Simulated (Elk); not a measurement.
**Single-point calculation of AlPt**

System: AlPt (Pm-3m, 8 atoms in the cell).
Method: DFT, LDA (Perdew-Wang), all-electron APW+lo, Dirac cores, scalar-relativistic bands, no spin polarisation (Elk 11.2.3 (patched build)).

The structure derives from a Materials Project entry. It belongs to a series of runs on one base structure; here: base; settings varied at random: epspot 1e-05, nxlo 1.

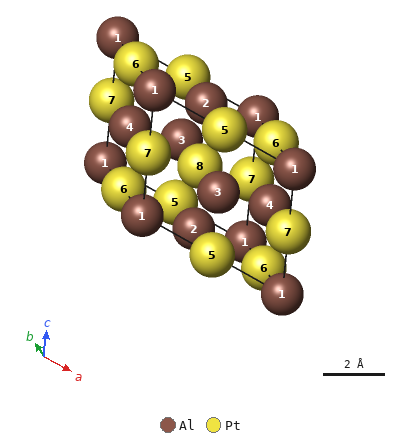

Figure 1. The input geometry (spheres-only view of the cell of the calculation, seen slightly off an axis; atoms are numbered from 1 in the order of the input). An atom can appear more than once, as a periodic image.

### Input (elk.in)
```
tasks
  0

xctype
  3

rgkmax
  7.0

gmaxvr
  12.0

lmaxapw
  8

lmaxo
  6

lmaxi
  3

nrmtscf
  1.5

nempty
  5

epspot
  1e-05

epsengy
  1e-05

maxscl
  120

lradstp
  4

swidth
  0.003

nxlo
  1

sppath
  './'

avec
  -5.84217524168 5.84217524168 5.84217524168
  5.84217524168 -5.84217524168 5.84217524168
  5.84217524168 5.84217524168 -5.84217524168

atoms
  2
  'Al.in'
  4
  0.000000000000 0.000000000000 0.000000000000   0.000 0.000 0.000
  0.500000000000 0.500000000000 0.000000000000   0.000 0.000 0.000
  0.500000000000 0.000000000000 0.500000000000   0.000 0.000 0.000
  0.000000000000 0.500000000000 0.500000000000   0.000 0.000 0.000
  'Pt.in'
  4
  0.500000000000 0.000000000000 0.000000000000   0.000 0.000 0.000
  0.000000000000 0.500000000000 0.000000000000   0.000 0.000 0.000
  0.000000000000 0.000000000000 0.500000000000   0.000 0.000 0.000
  0.500000000000 0.500000000000 0.500000000000   0.000 0.000 0.000

ngridk
  6 6 6
```

### Species file Al.in
```
 'Al'                                       : spsymb
 'aluminium'                                : spname
  -13.0000                                  : spzn
   49184.33496                              : spmass
  0.554700E-06    2.1100    55.3437    400    : rminsp, rmt, rmaxsp, nrmt
   6                                        : nstsp
   1   0   1   2.00000  T                   : nsp, lsp, ksp, occsp, spcore
   2   0   1   2.00000  T
   2   1   1   2.00000  F
   2   1   2   4.00000  F
   3   0   1   2.00000  F
   3   1   1   1.00000  F
   1                                        : apword
    0.1500   0  F                           : apwe0, apwdm, apwve
   0                                        : nlx
  4    : nlorb
   0   2                                    : lorbl, lorbord
    0.1500   0  F                           : lorbe0, lorbdm, lorbve
    0.1500   1  F
   1   2                                    : lorbl, lorbord
    0.1500   0  F                           : lorbe0, lorbdm, lorbve
    0.1500   1  F
   1   2                                    : lorbl, lorbord
    0.1500   0  F                           : lorbe0, lorbdm, lorbve
   -2.5562   0  T
   2   2
    0.3000   0  F
    0.3000   1  F
```

### Species file Pt.in
```
 'Pt'                                       : spsymb
 'platinum'                                 : spname
  -78.0000                                  : spzn
   355605.4401                              : spmass
  0.226455E-06    2.6900    42.0382    700    : rminsp, rmt, rmaxsp, nrmt
  22                                        : nstsp
   1   0   1   2.00000  T                   : nsp, lsp, ksp, occsp, spcore
   2   0   1   2.00000  T
   2   1   1   2.00000  T
   2   1   2   4.00000  T
   3   0   1   2.00000  T
   3   1   1   2.00000  T
   3   1   2   4.00000  T
   3   2   2   4.00000  T
   3   2   3   6.00000  T
   4   0   1   2.00000  T
   4   1   1   2.00000  T
   4   1   2   4.00000  T
   4   2   2   4.00000  T
   4   2   3   6.00000  T
   4   3   3   6.00000  F
   4   3   4   8.00000  F
   5   0   1   2.00000  T
   5   1   1   2.00000  F
   5   1   2   4.00000  F
   5   2   2   4.00000  F
   5   2   3   5.00000  F
   6   0   1   1.00000  F
   1                                        : apword
    0.1500   0  F                           : apwe0, apwdm, apwve
   0                                        : nlx
   7                                        : nlorb
   0   2                                    : lorbl, lorbord
    0.1500   0  F                           : lorbe0, lorbdm, lorbve
    0.1500   1  F
   1   2                                    : lorbl, lorbord
    0.1500   0  F                           : lorbe0, lorbdm, lorbve
    0.1500   1  F
   2   2                                    : lorbl, lorbord
    0.1500   0  F                           : lorbe0, lorbdm, lorbve
    0.1500   1  F
   3   2                                    : lorbl, lorbord
    0.1500   0  F                           : lorbe0, lorbdm, lorbve
    0.1500   1  F
   3   2                                    : lorbl, lorbord
    0.1500   0  F                           : lorbe0, lorbdm, lorbve
   -2.5235   0  T
   1   2                                    : lorbl, lorbord
    0.1500   0  F                           : lorbe0, lorbdm, lorbve
   -1.9151   0  T
   2   2                                    : lorbl, lorbord
    0.1500   0  F                           : lorbe0, lorbdm, lorbve
   -0.2143   0  T
```

Launch command:
```bash
OMP_NUM_THREADS=2 elk
```

### Standard output
```
┌─────────────────────────────────┐
│ Elk code version 11.2.3 started │
└─────────────────────────────────┘

┌──────────────────┐
│ Current task : 0 │
└──────────────────┘

Warning(gndstate): core states of species 1 leak from the muffin-tin :   0.7942806840E-03

Warning(gndstate): core states of species 2 leak from the muffin-tin :   0.2876562272E-03

┌──────────────────┐
│ Elk code stopped │
└──────────────────┘
```

### INFO.OUT (set-up, first and last loops)
```
┌─────────────────────────┐
│ Elk code version 11.2.3 │
└─────────────────────────┘

All units are atomic (Hartree, Bohr, etc.)

┌─────────────────────────────────────────────────┐
│ Ground-state run starting from atomic densities │
└─────────────────────────────────────────────────┘

Lattice vectors :
  -5.842175242       5.842175242       5.842175242
   5.842175242      -5.842175242       5.842175242
   5.842175242       5.842175242      -5.842175242

Reciprocal lattice vectors :
  0.2334491711E-17  0.5377436526      0.5377436526
  0.5377436526      0.2334491711E-17  0.5377436526
  0.5377436526      0.5377436526      0.2334491711E-17

Unit cell volume      :    797.5974027
Brillouin zone volume :   0.3109967668

Muffin-tin inner radius fraction :   0.1000000000E-01

Nuclei treated as point charges

Species : 1 (Al)
 parameters loaded from : Al.in
 name : aluminium
 nuclear charge    :   -13.00000000
 electronic charge :    13.00000000
 atomic mass :    49184.33496
 muffin-tin radius :    2.110000000
 number of radial points in muffin-tin :    597
 inner part over the whole radius :   0.9109656800E-02
 number on inner part of muffin-tin    :    417
 approximate nuclear radius :   0.5839653600E-04
 number of mesh points to nuclear radius :    195
 atomic positions (lattice), magnetic fields (Cartesian) :
  1 :   0.00000000  0.00000000  0.00000000    0.00000000  0.00000000  0.00000000
  2 :   0.50000000  0.50000000  0.00000000    0.00000000  0.00000000  0.00000000
  3 :   0.50000000  0.00000000  0.50000000    0.00000000  0.00000000  0.00000000
  4 :   0.00000000  0.50000000  0.50000000    0.00000000  0.00000000  0.00000000

Species : 2 (Pt)
 parameters loaded from : Pt.in
 name : platinum
 nuclear charge    :   -78.00000000
 electronic charge :    78.00000000
 atomic mass :    355605.4401
 muffin-tin radius :    2.690000000
 number of radial points in muffin-tin :   1049
 inner part over the whole radius :   0.9543809478E-02
 number on inner part of muffin-tin    :    757
 approximate nuclear radius :   0.1029052813E-03
 number of mesh points to nuclear radius :    411
 atomic positions (lattice), magnetic fields (Cartesian) :
  1 :   0.50000000  0.00000000  0.00000000    0.00000000  0.00000000  0.00000000
  2 :   0.00000000  0.50000000  0.00000000    0.00000000  0.00000000  0.00000000
  3 :   0.00000000  0.00000000  0.50000000    0.00000000  0.00000000  0.00000000
  4 :   0.50000000  0.50000000  0.50000000    0.00000000  0.00000000  0.00000000

Total number of atoms per unit cell :    8
Total muffin-tin volume :    483.5378563
 ratio of muffin-tin to unit cell volume :   0.6062430176

Spin treatment :
 spin-unpolarised

Number of Bravais lattice symmetries :   48
Number of crystal symmetries         :  192
Crystal has inversion symmetry
Real symmetric eigensolver will be used

k-point grid :      6     6     6
k-point offset :    0.000000000       0.000000000       0.000000000
k-point set is reduced with full crystal symmetry group
Total number of k-points :       16

Muffin-tin radius times maximum |G+k| :    7.000000000
 using average radius
Maximum |G+k| for APW functions       :    2.916666667
Maximum (1/2)|G+k|²                   :    4.253472222
Maximum |G| for potential and density :    12.00000000
Constant for pseudocharge density :    8
 order of it for each species :   15  15
 order of it for pair densities of each species (exact exchange by exxq0 0: 15) :    6  12
Radial integration step length :    4

G-vector grid sizes :     40    40    40
Number of G-vectors :    23215

Maximum angular momentum used for
 APW functions            :    8
 outer part of muffin-tin :    6
 inner part of muffin-tin :    3

Total nuclear charge    :   -364.0000000
Total core charge       :    208.0000000
Total valence charge    :    156.0000000
Total excess charge     :    0.000000000
Total electronic charge :    364.0000000

Effective Wigner radius, rₛ :   0.8057455445

Number of empty states         :     40
Total number of valence states :    119
Total number of core states    :    208

Third-order local-orbitals added for an l without core states : T
Total number of local-orbitals :    296

Exchange-correlation functional :      3     0     0
 Perdew-Wang/Ceperley-Alder, Phys. Rev. B 45, 13244 (1992)
 gradient requirement :    0
 local density approximation (LDA)

Smearing type :    3
 Fermi-Dirac
Smearing width :   0.3000000000E-02
Effective electronic temperature (K) :    947.3250744

Mixing type :    3
 Broyden mixing, J. Phys. A: Math. Gen. 17, L317 (1984)

Kohn-Sham potential initialised from atomic data

┌──────────────────────────────┐
│ Self-consistent loop started │
└──────────────────────────────┘

┌─────────────────┐
│ Loop number : 1 │
└─────────────────┘

Energies :
 Fermi                       :     0.24859782263474
 sum of occupied eigenvalues :     -45839.053359693
 electron kinetic            :      85298.820927464
 core electron kinetic       :      81780.025354017
 Coulomb                     :     -158556.66461958
 Coulomb potential           :     -129261.77012701
 nuclear-nuclear             :     -6630.3890157454
 electron-nuclear            :     -174731.28784670
 Hartree                     :      22805.012242868
 Madelung                    :     -93925.779556073
 xc potential                :     -1876.1041601493
 exchange                    :     -1420.3410704417
 correlation                 :     -36.561414410694
 electron entropic           :    -0.24712428448926E-02
 total energy                :     -74714.748648209

Charges :
 core                        :    208.0000000
 valence                     :    156.0000000
 interstitial                :    11.26090118
 muffin-tins (core leakage)
  species : 1 (Al)
   atom 1                    :    11.14151267     (  0.8439185528E-03)
   atom 2                    :    11.14151267     (  0.8439185528E-03)
   atom 3                    :    11.14151267     (  0.8439185528E-03)
   atom 4                    :    11.14151267     (  0.8439185528E-03)
  species : 2 (Pt)
   atom 1                    :    77.04326204     (  0.3207352305E-03)
   atom 2                    :    77.04326204     (  0.3207352305E-03)
   atom 3                    :    77.04326204     (  0.3207352305E-03)
   atom 4                    :    77.04326204     (  0.3207352305E-03)
 total in muffin-tins        :    352.7390988
 total calculated charge     :    363.9945197
 total charge                :    364.0000000
 error                       :   0.5480288033E-02

┌─────────────────┐
│ Loop number : 2 │
└─────────────────┘

Energies :
 Fermi                       :     0.24901565974754
 sum of occupied eigenvalues :     -45839.548936101
 electron kinetic            :      85301.339184792
 core electron kinetic       :      81782.282347697
 Coulomb                     :     -158557.84900147
 Coulomb potential           :     -129260.34192828
 nuclear-nuclear             :     -6630.3890157454
 electron-nuclear            :     -174735.13812864
 Hartree                     :      22807.678142914
 Madelung                    :     -93927.678037329
 xc potential                :     -1880.5461926150
 exchange                    :     -1420.4021545732
 correlation                 :     -36.563014878701
 electron entropic           :    -0.24039588234510E-02
 total energy                :     -74713.477390087

Charges :
 core                        :    208.0000000
 valence                     :    156.0000000
 interstitial                :    11.23194012
 muffin-tins (core leakage)
  species : 1 (Al)
   atom 1                    :    11.13773234     (  0.8435220751E-03)
   atom 2                    :    11.13773234     (  0.8435220751E-03)
   atom 3                    :    11.13773234     (  0.8435220751E-03)
   atom 4                    :    11.13773234     (  0.8435220751E-03)
  species : 2 (Pt)
   atom 1                    :    77.05428263     (  0.3197948745E-03)
   atom 2                    :    77.05428263     (  0.3197948745E-03)
   atom 3                    :    77.05428263     (  0.3197948745E-03)
   atom 4                    :    77.05428263     (  0.3197948745E-03)
 total in muffin-tins        :    352.7680599
 total calculated charge     :    363.9945258
 total charge                :    364.0000000
 error                       :   0.5474245366E-02

RMS change in Kohn-Sham potential (target) :   0.1697257672     (  0.1000000000E-04)
Absolute change in total energy (target)   :    1.271258121     (  0.1000000000E-04)

[... loops left out ...]

┌──────────────────┐
│ Loop number : 17 │
└──────────────────┘

Energies :
 Fermi                       :     0.35970821075452
 sum of occupied eigenvalues :     -45819.331331107
 electron kinetic            :      85336.223623528
 core electron kinetic       :      81785.776949419
 Coulomb                     :     -158591.11852201
 Coulomb potential           :     -129219.39201232
 nuclear-nuclear             :     -6630.3890157454
 electron-nuclear            :     -174844.23244910
 Hartree                     :      22883.502942835
 Madelung                    :     -93981.422515855
 xc potential                :     -1936.1629423189
 exchange                    :     -1422.1993531684
 correlation                 :     -36.611264042667
 electron entropic           :    -0.14495106827377E-02
 total energy                :     -74713.706965207

Charges :
 core                        :    208.0000000
 valence                     :    156.0000000
 interstitial                :    10.40124933
 muffin-tins (core leakage)
  species : 1 (Al)
   atom 1                    :    11.06312403     (  0.7942806833E-03)
   atom 2                    :    11.06312403     (  0.7942806833E-03)
   atom 3                    :    11.06312403     (  0.7942806833E-03)
   atom 4                    :    11.06312403     (  0.7942806833E-03)
  species : 2 (Pt)
   atom 1                    :    77.33656364     (  0.2876562280E-03)
   atom 2                    :    77.33656364     (  0.2876562280E-03)
   atom 3                    :    77.33656364     (  0.2876562280E-03)
   atom 4                    :    77.33656364     (  0.2876562280E-03)
 total in muffin-tins        :    353.5987507
 total calculated charge     :    363.9949088
 total charge                :    364.0000000
 error                       :   0.5091208208E-02

RMS change in Kohn-Sham potential (target) :   0.7084298512E-08 (  0.1000000000E-04)
Absolute change in total energy (target)   :   0.2271059202E-05 (  0.1000000000E-04)

Convergence targets achieved

┌──────────────────┐
│ Loop number : 18 │
└──────────────────┘

Energies :
 Fermi                       :     0.35970821083378
 sum of occupied eigenvalues :     -45819.331331340
 electron kinetic            :      85336.223623691
 core electron kinetic       :      81785.776949468
 Coulomb                     :     -158591.11852236
 Coulomb potential           :     -129219.39201253
 nuclear-nuclear             :     -6630.3890157454
 electron-nuclear            :     -174844.23244964
 Hartree                     :      22883.502943022
 Madelung                    :     -93981.422516096
 xc potential                :     -1936.1629425039
 exchange                    :     -1422.1993531751
 correlation                 :     -36.611264042722
 electron entropic           :    -0.14495106727003E-02
 total energy                :     -74713.706965397

Charges :
 core                        :    208.0000000
 valence                     :    156.0000000
 interstitial                :    10.40124933
 muffin-tins (core leakage)
  species : 1 (Al)
   atom 1                    :    11.06312403     (  0.7942806840E-03)
   atom 2                    :    11.06312403     (  0.7942806840E-03)
   atom 3                    :    11.06312403     (  0.7942806840E-03)
   atom 4                    :    11.06312403     (  0.7942806840E-03)
  species : 2 (Pt)
   atom 1                    :    77.33656364     (  0.2876562272E-03)
   atom 2                    :    77.33656364     (  0.2876562272E-03)
   atom 3                    :    77.33656364     (  0.2876562272E-03)
   atom 4                    :    77.33656364     (  0.2876562272E-03)
 total in muffin-tins        :    353.5987507
 total calculated charge     :    363.9949088
 total charge                :    364.0000000
 error                       :   0.5091208212E-02

┌──────────────────────────────┐
│ Self-consistent loop stopped │
└──────────────────────────────┘

Warning : core states of species 1 leak from the muffin-tin :   0.7942806840E-03

Warning : core states of species 2 leak from the muffin-tin :   0.2876562272E-03

Wrote STATE.OUT
```

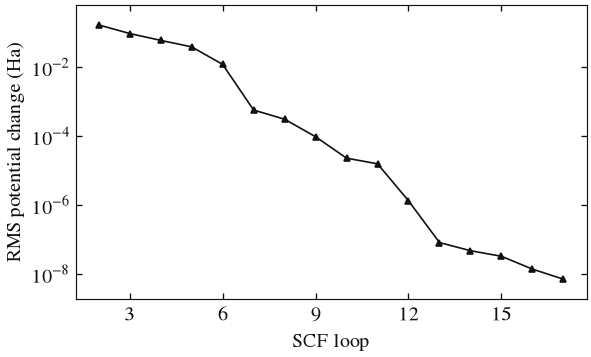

Figure 2. Convergence of the self-consistent field: RMS potential change against the SCF loop. The residual falls at every step.

### Results in brief

```tsv
quantity	value
outcome	converged
space group (tolerance 0.01 Å)	Pm-3m (221)
total energy	−74713.706965 hartree
Fermi energy	0.359708 hartree
hardware	2 threads of Intel Xeon @ 2.90GHz (Ice Lake), 32 GiB of memory available, shared host
wall time	42 s (CPU time 78 s)
peak memory	0.17 GiB
```

Settings chosen away from the usual ones: base; settings drawn wide: epspot 1e-05, nxlo 1. Warnings of the run: core states of species 1 leak from the muffin-tin; core states of species 2 leak from the muffin-tin. Spin–orbit coupling is left out, which matters for Pt.
